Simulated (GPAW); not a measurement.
# Quasiparticle gap of CdCl2 (R-3m) in GPAW

Aim: the G0W0 gap of CdCl2 (R-3m) on LDA, step by step.

Main program and level: GPAW 26.7.0; LDA and many-body steps on it, plane waves.

The database entry behind the starting cell has ideal inner coordinates that were not refined, so it need not match the best structure at ambient conditions.

## Step 1: The structure

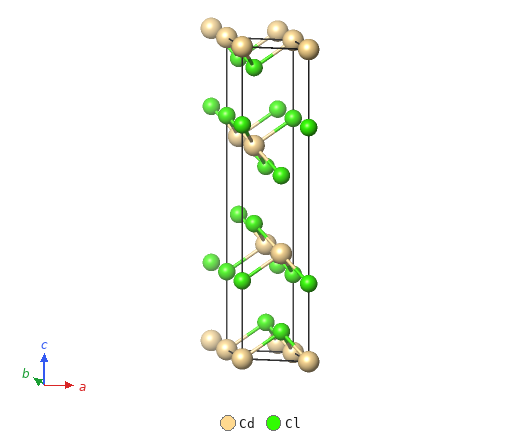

The starting structure, seen slightly off an axis (cadmium orange, chlorine green). 1×2×1 cells are drawn. This picture shows the conventional cell, with its axes. Bonds to atoms that aren't drawn are left out. Some periodic images of atoms are drawn too.

Structure file:

```
Cd Cl
1.0
     1.92500    1.11140    5.82000
    -1.92500    1.11140    5.82000
     0.00000   -2.22280    5.82000
Cd Cl
1 2
Direct
  0.00000 0.00000 0.00000
  0.25000 0.25000 0.25000
  0.75000 0.75000 0.75000
```

The cell and positions come from the Crystallography Open Database and are kept as given unless a step says otherwise.

## Step 2: Ground state

This step: GPAW 26.7.0; DFT, LDA, plane waves, PAW.

The ground-state density comes first.

Contents of run.py:

```python
import json
import numpy as np
from gpaw.mpi import world
from ase import Atoms
from gpaw import GPAW, PW, FermiDirac

atoms = Atoms(['Cd', 'Cl', 'Cl'],
    cell=[[1.9250000000, 1.1113992682, 5.8200000000],
      [-1.9250000000, 1.1113992682, 5.8200000000],
      [0.0000000000, -2.2227985364, 5.8200000000]],
    scaled_positions=[[0.0000000000, 0.0000000000, 0.0000000000],
      [0.2500000000, 0.2500000000, 0.2500000000],
      [0.7500000000, 0.7500000000, 0.7500000000]],
    pbc=(True, True, True))
calc = GPAW(mode=PW(450),
    xc='LDA',
    kpts={'size': (8, 8, 8), 'gamma': True},
    occupations=FermiDirac(0.001),
    nbands=-7,
    convergence={'density': 1e-6, 'bands': -3},
    maxiter=100,
    txt='gs.txt')
atoms.calc = calc
res = {'energy': atoms.get_potential_energy()}
kpts = calc.get_ibz_k_points()
res['kpts'] = kpts
res['eigenvalues'] = [calc.get_eigenvalues(kpt=k) for k in range(len(kpts))]
res['n_electrons'] = calc.get_number_of_electrons()
calc.write('gs.gpw')

if world.rank == 0:
    with open('result.json', 'w') as f:
        json.dump(res, f, default=lambda x: x.tolist())
```

Run with:

```sh
$ mpirun -n 4 gpaw python run.py
```

Numbers of over 12 decimals in the logs are rounded to 6 here.

Log:

```text
__  _  _
 | _ |_)|_||  |
 |__||  | ||/\| - 26.7.0

Input parameters:
  mode=PW(ecut=450.000000),
  convergence={'density': 1e-06, 'bands': -3},
  kpts=MonkhorstPack(size=(8, 8, 8), gamma=True),
  maxiter=100,
  nbands=-7,
  occupations=Occupations(name='fermi-dirac', width=0.001, fixmagmom=False),
  xc=XC(name='LDA')
  [... matrices ...]
Diagonalizing LCAO Hamiltonian
Converting LCAO to pw mode

       Cl

       Cl

       Cd

Atoms  # Å, Bohr magnetons
|   | symbol |        x |        y |         z |    initial magnetic moments |
| 0 |     Cd | 0.000000 | 0.000000 |  0.000000 | ( 0.0000,  0.0000,  0.0000) |
| 1 |     Cl | 0.000000 | 0.000000 |  4.365000 | ( 0.0000,  0.0000,  0.0000) |
| 2 |     Cl | 0.000000 | 0.000000 | 13.095000 | ( 0.0000,  0.0000,  0.0000) |

Unit cell  # Å
| periodic |         x |         y |        z |  lengths |    angles |
|      yes |  1.925000 |  1.111399 | 5.820000 | 6.230027 | 35.996439 |
|      yes | -1.925000 |  1.111399 | 5.820000 | 6.230027 | 35.996439 |
|      yes |  0.000000 | -2.222799 | 5.820000 | 6.230027 | 35.996439 |

Number of symmetries: 12
Symmetry operations  # r_c * U_cc + t_c -> r_c
|    | kind |            matrix            |
|  0 |  E   |  1, 0, 0,  0, 1, 0,  0, 0, 1 |
|  1 |  σ   |  1, 0, 0,  0, 0, 1,  0, 1, 0 |
|  2 |  σ   |  0, 1, 0,  1, 0, 0,  0, 0, 1 |
|  3 |  C3  |  0, 1, 0,  0, 0, 1,  1, 0, 0 |
|  4 |  C3  |  0, 0, 1,  1, 0, 0,  0, 1, 0 |
|  5 |  σ   |  0, 0, 1,  0, 1, 0,  1, 0, 0 |
|  6 |  C2  |  0, 0,-1,  0,-1, 0, -1, 0, 0 |
|  7 |  S6  |  0, 0,-1, -1, 0, 0,  0,-1, 0 |
|  8 |  S6  |  0,-1, 0,  0, 0,-1, -1, 0, 0 |
|  9 |  C2  |  0,-1, 0, -1, 0, 0,  0, 0,-1 |
| 10 |  C2  | -1, 0, 0,  0, 0,-1,  0,-1, 0 |
| 11 |  i   | -1, 0, 0,  0,-1, 0,  0, 0,-1 |

BZ-sampling:
  Number of BZ points: 512
  Number of IBZ points: 65

  Monkhorst-Pack size: [8, 8, 8]
  Monkhorst-Pack shift: [0.0625, 0.0625, 0.0625]

K-points  # in reciprocal-cell coordinates
|     |                                coordinates |     weight |
|   0 | (  0.00000000,   0.00000000,   0.00000000) | 0.00195312 |
|   1 | (  0.12500000,   0.00000000,  -0.12500000) | 0.01171875 |
|   2 | (  0.12500000,   0.00000000,   0.00000000) | 0.01171875 |
|   3 | (  0.12500000,   0.12500000,  -0.12500000) | 0.01171875 |
|   4 | (  0.12500000,   0.12500000,   0.00000000) | 0.01171875 |
|   5 | (  0.12500000,   0.12500000,   0.12500000) | 0.00390625 |
|   6 | (  0.25000000,  -0.12500000,  -0.12500000) | 0.01171875 |
|   7 | (  0.25000000,   0.00000000,  -0.25000000) | 0.01171875 |
|   8 | (  0.25000000,   0.00000000,  -0.12500000) | 0.02343750 |
|   9 | (  0.25000000,   0.00000000,   0.00000000) | 0.01171875 |
| ... |                                            |            |
|  64 | (  0.50000000,   0.50000000,   0.50000000) | 0.00195312 |

Plane wave coefficients: 1647
Cutoff: 450.000000 eV

Spin-components: 1 (collinear spins)
Bands:           20
Projectors:      16
Spin-degeneracy: 2
Datatype:        complex128

  Storage: CPU
  Wave functions: 34_257_600 bytes (8_564_400 per core)
  Projectors: 39_396_240 bytes (9_849_060 per core)
  [... matrices ...]
Parallelization:
  kpt:    4
  domain: 1
  band:   1

Density:
  Valence electrons: 26.0
  Components: 1
  Grid points: [32 32 32]
  Charge: 0.0  # |e|

Potential:
  Grid points: [32 32 32]

species:
  Cd:
    name:    Cadmium
    Z:       48.0
    valence: 12
    core:    36
    charge:  0.0  # [|e|]
    compensation charges:
      type: gauss
      rc: 0.38  # [Å]
      lmax: 2
    cutoffs:
      filter: 2.12  # [Å]
      core: 2.62  # [Å]
    projectors
    | kind |    occ | energy [eV] | rcut [Å] |
    |   5s |  2.000 |      -5.950 |    1.191 |
    |   5p |  0.000 |      -1.328 |    1.228 |
    |   4d | 10.000 |     -11.904 |    1.164 |
    |    s |        |      21.261 |    1.191 |
    |    p |        |      25.883 |    1.228 |
    |    d |        |      15.307 |    1.164 |

    Using partial waves for Cd as LCAO basis

  Cl:
    name:    Chlorine
    Z:       17.0
    valence: 7
    core:    10
    charge:  0.0  # [|e|]
    compensation charges:
      type: gauss
      rc: 0.25  # [Å]
      lmax: 2
    cutoffs:
      filter: 1.40  # [Å]
      core: 1.49  # [Å]
    projectors
    | kind |    occ | energy [eV] | rcut [Å] |
    |   3s |  2.000 |     -20.688 |    0.794 |
    |   3p |  5.000 |      -8.701 |    0.794 |
    |    s |        |       6.523 |    0.794 |
    |    p |        |      18.511 |    0.794 |
    |    d |        |       0.000 |    0.794 |

    Using partial waves for Cl as LCAO basis

Reference energy: -177074.225918  # eV

eigensolver:
  PPCG
  Converge bands: -3
  niter=2

density mixing:
  MSR1-Mixer
  Pratt-step length: 0.05
  Maximum mixing coefficient: 0.75
  Old densities: 10
  SVD Regularization: 0.005
  Good broyden scale: 1.0
  Trust region scale: 1.0
  Backstep threshold: 4.0
  History deletion threshold: 6.0
  Fourier metric: weight=20.0, sigma=0.015

occupation numbers:
  Fermi-Dirac:
    width: 0.0010  # eV

poisson solver:
  ecut: 3600.000000  # eV

xc functional:
  name: None

Initialization done in: 1.459 s

convergence criteria:
- Maximum integral of absolute [dens]ity change: 1e-06 electrons / valence electron
- Maximum [total energy] change in last 3 cyles: 0.0005 eV / valence electron
- Maximum integral of absolute [eigenst]ate change: 4e-08 eV^2 / valence electron
maximum number of iterations: 100

SCF iterations
|iter     |     time |      energy | eigst |  dens |
|iter:   1|  |   -9.902562 | +0.73 |       |
|iter:   2|  |   -9.776515 | -0.34 | -1.23 |
|iter:   3|  |   -9.324962 | -1.13 | -1.27 |
|iter:   4|  |   -9.313190 | -2.63 | -1.80 |
|iter:   5|  |   -9.312239c| -3.73 | -2.32 |
|iter:   6|  |   -9.312208c| -4.69 | -2.91 |
|iter:   7|  |   -9.312205c| -5.89 | -3.60 |
|iter:   8|  |   -9.312205c| -6.95 | -4.12 |
|iter:   9|  |   -9.312205c| -7.57c| -4.66 |
|iter:  10|  |   -9.312205c| -8.04c| -5.55 |
|iter:  11|  |   -9.312205c| -8.48c| -6.24c|

Converged in 11 steps
SCF loop duration: 12.957 s (1.178 s/step)
Energy contributions relative to reference atoms: (reference = -177074.225918)
  [... matrices ...]
Energy contributions:
  Kinetic:          16.313049
  Coulomb:         -15.023942
  Zero:              0.040480
  External:          0.000000
  Xc:              -10.641793
  Entropy:          -0.000000
  Spinorbit:         0.000000
  ----------------------------
  Free energy:      -9.312205
  Extrapolated:     -9.312205

dipole moment: (0.000000, 0.000000, -57.264491)  # |e|*Ang

Fermi level: 2.661
Eigenvalues  # (at kpt = [0.000, 0.000, 0.000])
| band index |      eig [eV] | occ [0-2] |
|          0 |       -12.558 |     2.000 |
|        ... |               |           |
|          5 |        -4.949 |     2.000 |
|          6 |        -4.949 |     2.000 |
|          7 |        -1.987 |     2.000 |
|          8 |         0.505 |     2.000 |
|          9 |         0.505 |     2.000 |
|         10 |         0.936 |     2.000 |
|         11 |         0.936 |     2.000 |
|         12 |         0.939 |     2.000 |
|         13 |         4.234 |     0.000 |
|         14 |         6.963 |     0.000 |
|         15 |         9.885 |     0.000 |
|         16 |         9.885 |     0.000 |
|         17 |        11.868 |     0.000 |
|         18 |        12.677 |     0.000 |
|         19 |        12.677 |     0.000 |

Gap: 3.071 eV
Transition (v -> c):
  (s=0, k=60, n=12, [0.50, 0.50, 0.00]) -> (s=0, k=0, n=13, [0.00, 0.00, 0.00])
Direct/indirect transitions are different
Direct gap: 3.296 eV
Transition at: (s=0, k=0, n=12, [0.00, 0.00, 0.00])
# Writing to gs.gpw (mode='')
  [... matrices ...]
```

Run time: 16 s. Hardware: 4 MPI ranks of Arm Neoverse V1, shared host; peak memory 0.79 GiB; 65 s of CPU time.

Numbers from this step:

- total energy: -9.312 eV
- gap: 3.071 eV
- k of the valence top: 0.5, 0.5, 0
- k of the conduction bottom: 0, 0, 0
- least direct gap: 3.296 eV

The gap is indirect, with the least direct gap 0.22 eV higher.

## Step 3: Empty states on the mesh, 4×4×4 mesh, 98 bands

The sums over transitions need many empty states on a uniform mesh; this step solves for them.

Contents of run.py:

```python
import json
import numpy as np
from gpaw.mpi import world
from gpaw import GPAW

calc = GPAW('gs.gpw').fixed_density(kpts={'size': (4, 4, 4), 'gamma': True},
    nbands=114,
    convergence={'bands': 98},
    txt='nscf.txt')
calc.write('full.gpw', mode='all')
res = {}
kpts = calc.get_ibz_k_points()
res['kpts'] = kpts
res['eigenvalues'] = [calc.get_eigenvalues(kpt=k) for k in range(len(kpts))]
res['n_electrons'] = calc.get_number_of_electrons()

if world.rank == 0:
    with open('result.json', 'w') as f:
        json.dump(res, f, default=lambda x: x.tolist())
```

Run with:

```sh
$ mpirun -n 4 gpaw python run.py
```

Log:

```text
Diagonalizing LCAO Hamiltonian
Converting LCAO to pw mode
convergence criteria:
- Maximum integral of absolute [eigenst]ate change: 4e-08 eV^2 / valence electron
maximum number of iterations: 100

SCF iterations
|iter     |     time |      energy | eigst |  dens |
|iter:   1|  |             | +3.99 |       |
|iter:   2|  |             | +2.79 |       |
|iter:   3|  |             | +1.68 |       |
[...]
|iter:  17|  |             | -7.04 |       |
|iter:  18|  |             | -7.33 |       |
|iter:  19|  |             | -7.58c|       |
SCF steps: 19
  __  _  _
 | _ |_)|_||  |
 |__||  | ||/\| - 26.7.0

Input parameters:
  mode=PW(ecut=450.000000),
  convergence={'bands': 98},
  gpts=array([32, 32, 32]),
  kpts=MonkhorstPack(size=(4, 4, 4), gamma=True),
  maxiter=100,
  nbands=114,
  occupations=Occupations(name='fermi-dirac', width=0.001, fixmagmom=False),
  parallel={},
  xc=XC(name='LDA')
# Writing to full.gpw (mode='all')
  [... matrices ...]

timing:  # [seconds]
  Total: 0.048  # ━━━━━━━━━━━━━━━━━━━━━━━━━━━━━━━━━━━━━━━━━━━━━━━━━━━━━━━━━━━
```

Wall time 36 s (4 MPI ranks); peak memory 0.84 GiB; 2.4 min of CPU time.

Numbers from this step:

* gap: 3.071 eV
* k of the valence top: 0.5, 0.5, 0
* k of the conduction bottom: 0, 0, 0
* least direct gap: 3.296 eV
* k points computed: 13
* lowest point of the top converged band, above the valence top: 56.2782 eV

On this mesh the gap is 3.071 eV.

## Step 4: Screening and self-energy, 4×4×4 mesh, 88 bands, screening to 65 eV

G0W0 replaces the xc potential by the self-energy, built once from these orbitals. Only a window of levels is corrected, while the sums run over the empty bands that the input names.

This step: G0W0 on LDA, plane waves, PAW.

Contents of run.py:

```python
import json
import numpy as np
from gpaw.mpi import world
from gpaw.response.g0w0 import G0W0

gw = G0W0('full.gpw',
    filename='gw',
    kpts=[0, 10],
    bands=(11, 15),
    ecut=65,
    nbands=88,
    integrate_gamma='WS',
    ppa=True)
gw.calculate()
res = {mode: {k: v for k, v in r.items() if k != 'sigma_eskwn'}
       for mode, r in gw.all_results.items()}

if world.rank == 0:
    with open('result.json', 'w') as f:
        json.dump(res, f, default=lambda x: x.tolist())
```

Run with:

```sh
$ mpirun -n 4 gpaw python run.py
```

Log:

```text
Using integrator: PointIntegrator
FrequencyGridDescriptor(from 0.000+0.000j to 0.000+27.211j eV, 2 points)
Nonperiodic BCs:  [False False False]
Using integrator: PointIntegrator
FrequencyGridDescriptor(from 0.000+0.000j to 0.000+27.211j eV, 2 points)
Nonperiodic BCs:  [False False False]
  ___  _ _ _
 |   || | | |
 | | || | | |
 |__ ||_____|
 |___|

BZ k-points: Symmetries present (total): 12

  [... matrices ...]
64 k-points: 4 x 4 x 4 Monkhorst-Pack grid + [1/8,1/8,1/8]
13 k-points in the irreducible part of the Brillouin zone
       k-points in crystal coordinates                weights
   0:     0.00000000    0.00000000    0.00000000          1/64
   1:     0.25000000    0.00000000   -0.25000000          6/64
   2:     0.25000000    0.00000000    0.00000000          6/64
   3:     0.25000000    0.25000000   -0.25000000          6/64
   4:     0.25000000    0.25000000    0.00000000          6/64
   5:     0.25000000    0.25000000    0.25000000          2/64
   6:     0.50000000    0.00000000    0.00000000          3/64
   7:     0.50000000    0.25000000   -0.25000000          6/64
   8:     0.50000000    0.25000000    0.00000000         12/64
   9:     0.50000000    0.25000000    0.25000000          6/64
          ...
  12:     0.50000000    0.50000000    0.50000000          1/64

Distributing spins, k-points and bands (1 x 2 x 4) over 4 processes
Number of blocks: 1

Quasi particle states:
k-points (IBZ indices): [0, 10]
Band range: (11, 15)
  [... matrices ...]
Computational parameters:
Plane wave cut-off: 65 eV
Number of bands: 88
Coulomb cutoff: None
Broadening: 0.1 eV

fxc modes: GW
Kernel: RPA
Using Godby-Needs plasmon-pole approximation:
  Fitting energy: i*E0, E0 = 1.000 Hartree
Summing all q:

Calculating screened Coulomb potential
No Coulomb truncation
FrequencyGridDescriptor(from 0.000+0.000j to 0.000+27.211j eV, 2 points)
Removing empty qpoint cache files...

Calculating chi0 body with:
    Ground state adapter containing:
    Number of spins: 1
    Number of kpoints: 64
    Number of irreducible kpoints: 13
    Number of completely occupied states: 13
    Number of partially occupied states: 13
    Occupied states memory: 6.5 M / cpu

    Linear response parametrization:
    q_c: [0.0, 0.0, 0.0]
    Number of frequency points: 2
    Planewave cutoff: 65.0
    Number of bands: 88
    Number of planewaves: 97
    Broadening (eta): 1e-06
    comm.size: 4
    kncomm.size: 4
    blockcomm.size: 1

    Memory estimate of potentially large arrays:
        chi0_wGG: 0.287140 M / cpu
Integrating chi0 body.

Symmetries of q_c:
    Direct symmetries (Uq -> q): 12
    Indirect symmetries (TUq -> q): 0
In total 12 allowed symmetries.

  [... matrices ...]
13 groups of equivalent kpoints. 79.6875% reduction.

Integral kind: response function
Integrating chi0 head and wings.

Symmetries of q_c:
    Direct symmetries (Uq -> q): 12
    Indirect symmetries (TUq -> q): 0
In total 12 allowed symmetries.

  [... matrices ...]
13 groups of equivalent kpoints. 79.6875% reduction.

Integral kind: response function wings

Calculating chi0 body with:
    Ground state adapter containing:
    Number of spins: 1
    Number of kpoints: 64
    Number of irreducible kpoints: 13
    Number of completely occupied states: 13
    Number of partially occupied states: 13
    Occupied states memory: 6.5 M / cpu

    Linear response parametrization:
[... the further q-points ...]

Results:
f:      Occupation numbers
eps:     KS-eigenvalues [eV]
vxc:     KS vxc [eV]
exx:     Exact exchange [eV]
sigma:   Self-energies [eV]
dsigma:  Self-energy derivatives
Z:       Renormalization factors
qp:      QP-energies [eV]

k-point 0 (0): (0.000, 0.000, 0.000)                GW
band       f     eps     vxc     exx   sigma  dsigma       Z      qp
                                                                   GW
  11   1.000   0.936 -19.148 -23.106   3.002  -0.255   0.797   0.174
  12   1.000   0.939 -17.408 -21.298   2.947  -0.263   0.792   0.192
  13   0.000   4.234 -14.026  -9.451  -3.015  -0.196   0.836   5.538
  14   0.000   6.963 -10.472  -5.608  -3.474  -0.184   0.844   8.136

k-point 1 (10): (0.500, 0.500, 0.000)                GW
band       f     eps     vxc     exx   sigma  dsigma       Z      qp
                                                                   GW
  11   1.000   1.071 -19.135 -23.038   2.967  -0.254   0.797   0.325
  12   1.000   1.163 -18.874 -22.845   3.014  -0.256   0.796   0.402
  13   0.000   5.248 -14.222  -9.198  -3.141  -0.199   0.834   6.819
  14   0.000   7.369 -11.006  -6.075  -3.484  -0.189   0.841   8.586
```

Run time: 60 s. Hardware: 4 MPI ranks; peak memory 1.4 GiB.

This step gave:

- G0W0 gap on the points computed: 5.137 eV
- least direct G0W0 gap on the computed points: 5.347 eV
- Z at the valence top: 0.7961
- Z at the conduction bottom: 0.8360
- starting gap on the mesh: 3.071 eV
- k of the valence top: 0.5, 0.5, 0
- k of the conduction bottom: 0, 0, 0

The gap on the mesh goes from 3.07 eV to 5.14 eV, a correction of +2.07 eV.

Limits: finite bands, cutoff and mesh; d shell near the gap, gap tends to lie low; no spin-orbit coupling. v1 is the top filled band, c1 the lowest empty one. Levels before and after the correction, in eV, zero at the valence-band top of each column:

|  | conduction bottom | valence top |
| --- | --- | --- |
| Kohn-Sham | 3.07 | 0.00 |
| G0W0 | 5.14 | 0.00 |

|  | level | energy (eV) |
| --- | --- | --- |
| Kohn-Sham | Γ v2 | -0.227 |
| Kohn-Sham | Γ v1 | -0.225 |
| Kohn-Sham | Γ c1 | 3.071 |
| Kohn-Sham | Γ c2 | 5.799 |
| Kohn-Sham | (0.5 0.5 0) v2 | -0.092 |
| Kohn-Sham | (0.5 0.5 0) v1 | 0.000 |
| Kohn-Sham | (0.5 0.5 0) c1 | 4.085 |
| Kohn-Sham | (0.5 0.5 0) c2 | 6.206 |
| G0W0 | Γ v2 | -0.228 |
| G0W0 | Γ v1 | -0.210 |
| G0W0 | Γ c1 | 5.137 |
| G0W0 | Γ c2 | 7.735 |
| G0W0 | (0.5 0.5 0) v2 | -0.076 |
| G0W0 | (0.5 0.5 0) v1 | 0.000 |
| G0W0 | (0.5 0.5 0) c1 | 6.417 |
| G0W0 | (0.5 0.5 0) c2 | 8.184 |

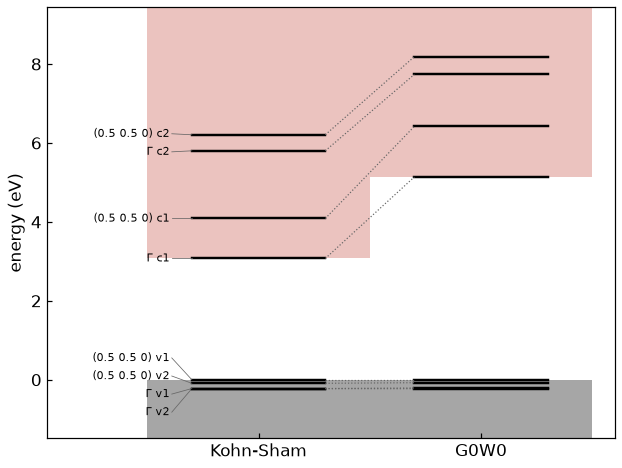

Levels before and after the correction. Shaded: valence and conduction bands.

## Step 5: Where the time went

Times are wall times on 4 MPI ranks of Arm Neoverse V1, shared host, good to a factor of about two.

| step | time | share | memory (GiB) |
| --- | --- | --- | --- |
| ground state | 16 s | 15 % | 0.79 |
| empty states on the mesh | 36 s | 32 % | 0.84 |
| screening and self-energy | 60 s | 53 % | 1.4 |

## Step 6: Outcome

```json
{"LDA gap": "3.07 eV, indirect", "G0W0 gap on the mesh": "5.14 eV", "GW settings": "4×4×4 mesh, 88 bands, screening to 65 eV, Godby-Needs plasmon pole", "known limits": "not at the basis limit; d shell near the gap, gap tends to lie low; no spin-orbit coupling"}
```

G0W0 moves the gap on the mesh from 3.07 eV to 5.14 eV (+2.07 eV), with Z of 0.80 and 0.84 at the edges. Only 2 of the mesh's irreducible points were corrected, so a valley elsewhere could overtake. The dearest step here is «screening and self-energy». Bands and cutoff are finite, so the gap is not at the basis limit. The miss can reach some tenths of an eV and take either sign; the mesh is an error of its own. These stock PAW sets were not made for GW. In the G0W0 run levels were corrected at 2 k points alone, so a gap called «on the mesh» is the least over those, and an edge elsewhere would be missed. A d shell, filled or nearly so, lies near the gap. One-shot GW converges very slowly in bands there, not always from below, and on a semilocal start the gap tends to come out low; starts rich in exact exchange can overshoot instead. The many-body steps are scalar-relativistic: spin-orbit coupling is not in them.

[Paths, hosts, dates, memory and timing lines, banners, echoed tables and standing remarks are left out of the program output.]

[Logs are printed without paths, hosts, clocks, repeated set-up lines and the standing remarks that a program may print on its own settings, such as how far it seeks lower states.]

[Runs of the session that timed out or met a known fault of the program may be left out.]

[Hosts, paths, dates, database ids (printed as entryN), source tags and the programs' standing remarks are cut or masked in the printed files.]
